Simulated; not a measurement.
# A sum rule for GaN

GaN (space group F4̄3m, No. 216); a = 4.507 Å. The run used PBEsol and spin–orbit coupling, from independent transitions between the bands, on a mesh of 14 × 14 × 14 k-points with the bands interpolated in between, with Gaussian lines of 0.17 eV full width.

By the Kramers–Kronig relation, ε₂ at all energies fixes ε₁ at zero, which with the ions held still is ε∞.

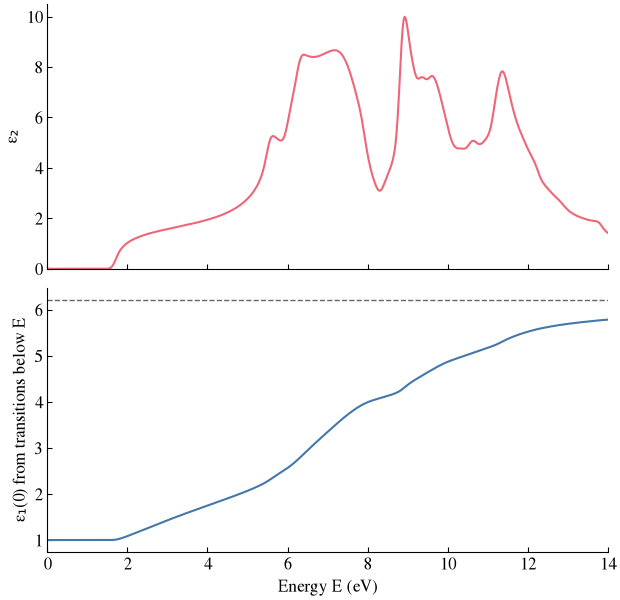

The lower curve adds up the transitions by ε₁(0) = 1 + (2/π) ∫ ε₂(E)/E dE, from zero to the energy on the axis. The dashed line marks where the run's own curve of ε₁ starts, 6.22. Half of what exceeds 1 is reached at 7.3 eV; transitions above 10 eV add 1.35. The integral ends at 5.79; the missing 0.44 belongs to transitions beyond the plot. Weighted with E instead of 1/E, the same integral counts electrons: up to 14 eV it comes to 4.9 electrons for each GaN.

Local fields, left out here, as a rule lower ε∞. The attraction between electron and hole is left out; it would move strength to lower energies. Since PBEsol tends to underestimate gaps, a measured ε∞ is probably lower.

Unless a measurement is named, the values are calculated.

Measured cost: 11 s on 8 threads of Arm Neoverse V2, shared host (SCF, optical response and bands, PBEsol, spin-orbit, GaN, 2 atoms, k-mesh 9×9×9, cutoff 420 eV, dense mesh 14×14×14).
